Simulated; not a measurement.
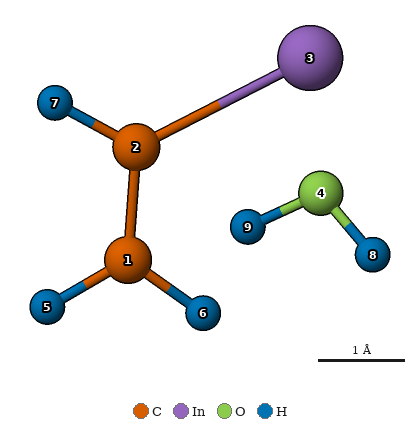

Fig. 1: The structure (ball-and-stick view, seen at a tilt; atoms are numbered from 1 in the order of the input). Sticks mark near contacts.

Single-point calculation of C₂H₅InO (charge −4)

System: C₂H₅InO, charge −4.
Method: UKS LC-wPBE/def2-mTZVP.

Some settings of this run were made unusual or wrong on purpose. The geometry comes from this level: PBE0-D4/def2-TZVP.

Input file:
```yaml
crystal:
  periodic: [false, false, false]
  atoms:
    - {symbol: C, position_ang: [0.059739, 1.148229, -0.620978]}
    - {symbol: C, position_ang: [0.621071, -0.001125, -1.012050]}
    - {symbol: In, position_ang: [-0.593921, -1.938070, -1.000194]}
    - {symbol: O, position_ang: [-0.317766, -1.228149, 1.509125]}
    - {symbol: H, position_ang: [0.560917, 2.116760, -0.660611]}
    - {symbol: H, position_ang: [-0.969987, 1.196356, -0.255244]}
    - {symbol: H, position_ang: [1.646039, 0.083746, -1.385168]}
    - {symbol: H, position_ang: [-0.980867, -1.042865, 2.178728]}
    - {symbol: H, position_ang: [0.063274, -0.381182, 1.229191]}
basis:
  gaussian: {orbitals: def2-mTZVP}
total_charge: -4
magnetization: {spin_polarized: true, initial_magnetization: 0}
hamiltonian: {xc: {name: LC-wPBE}}
```

Hardware: 2 threads of Arm Neoverse V1, 23 GiB of memory available, shared host.

Run as:
```bash
dft run in.yaml --threads 2 --pin off --events-out ev --progress --plain --max-ram 4352MiB
```

Log:
```
Functional definition: LC-wPBE
  name "LC-wPBE"
  cite "Vydrov & Scuseria, J. Chem. Phys. 125, 234109 (2006) doi:10.1063/1.2409292"
  cite "Heyd & Scuseria, J. Chem. Phys. 120, 7274 (2004) doi:10.1063/1.1668634"
  cite "Ernzerhof & Perdew, J. Chem. Phys. 109, 3313 (1998) doi:10.1063/1.476928"
  cite "Perdew, Burke & Ernzerhof, Phys. Rev. Lett. 77, 3865 (1996) doi:10.1103/PhysRevLett.77.3865"
  parent pbe
  parameter omega = 0.4/bohr
  exchange = pbe_x_sr(omega) + exact_x_lr(omega)
  correlation = pbe_c
1104 factors; their error is unknown
403 factors; integrals over basis functions are off by at most 1.9e-5 eV
mean field evaluation 1: about -9241.0582 eV, gradient 1.2e2 eV
mean field evaluation 2: about -9096.4755 eV, gradient 2.3e2 eV
mean field evaluation 4: about -9334.0298 eV, gradient 5.3e1 eV
mean field evaluation 8: about -9350.2346 eV, gradient 1.6e0 eV
mean field evaluation 16: about -9350.2636 eV, gradient 1.7e-2 eV
mean field evaluation 32: about -9350.2637 eV, gradient 2.9e-5 eV
mean field evaluation 64: about -9350.2786 eV, gradient 2.7e-1 eV
mean field -9350.29133449 eV, -343.6168686872 hartree, gradient 9.4e-6 eV, S^2 0.435399; 8 other end points of the search recorded, 0 dependent functions left out
reference -9350.29133449 eV, -343.6168686874 hartree; 25, 25 occupied and 88, 88 virtual orbitals, 1104 factors
Total energy: -9350.29133449 eV, -343.6168686874 hartree
```

Outcome:

```tsv
quantity	value
outcome	converged
total energy	−9350.2913 eV
⟨S²⟩	0.435
SCF solution under orbital rotations	stable
wall time	22 s (CPU time 43 s)
peak memory	0.39 GiB
```

This input holds a deliberate fault: charge. The program still converged, but the numbers can't be taken as results for the intended system. ⟨S²⟩ is 0.44 against 0.00 for a pure state: the solution is spin-contaminated.
